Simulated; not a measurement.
The coordinates of a crystal:

```
CELL_PARAMETERS angstrom
3.96385 0.00000 0.00000
-1.98192 3.43279 0.00000
0.00000 0.00000 4.38111
ATOMIC_POSITIONS crystal
Ca 0.00000 0.00000 0.00000
Ni 0.66667 0.33333 0.50000
```

What would you see if this were drawn?

Its composition is CaNi. The lattice is primitive hexagonal and the space group P-6m2 (No. 187). Structure type: tungsten carbide (WC) type. With Z = 1, the cell contains 1 Ca, 1 Ni. Each Ca has six Ni in a trigonal prismatic arrangement at 3.17 Å. Ni sits among six Ca in a trigonal prismatic arrangement at 3.17 Å. The bonds build a three-dimensional framework.

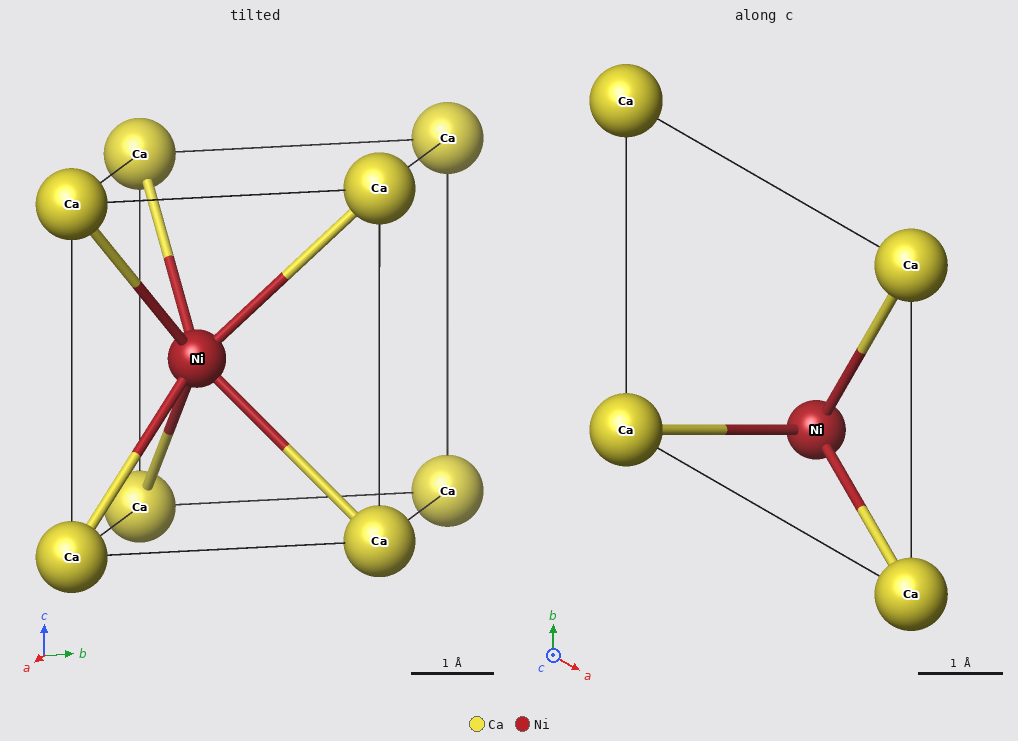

The figure gives a ball-and-stick picture of the atoms, viewed slightly off an axis and along the c axis. Thin lines show the conventional unit cell, with boundary atoms drawn in all their periodic places. Colours: calcium yellow, nickel red.

The initial geometry was a structure listed in the Materials Project, with elements exchanged, so it need not be a known form of the compound. The cell was then strained or its atoms displaced on purpose. A calculation with the program used it as input.

At this level of theory the cell isn't at rest (stretched, at -8 GPa), so its distances can differ from those at equilibrium, the more so the softer the solid.

Cost: the PBEsol single point behind this (2 atoms in its input) took 18 s of wall time on one thread (processor not recorded). The program was a development build.
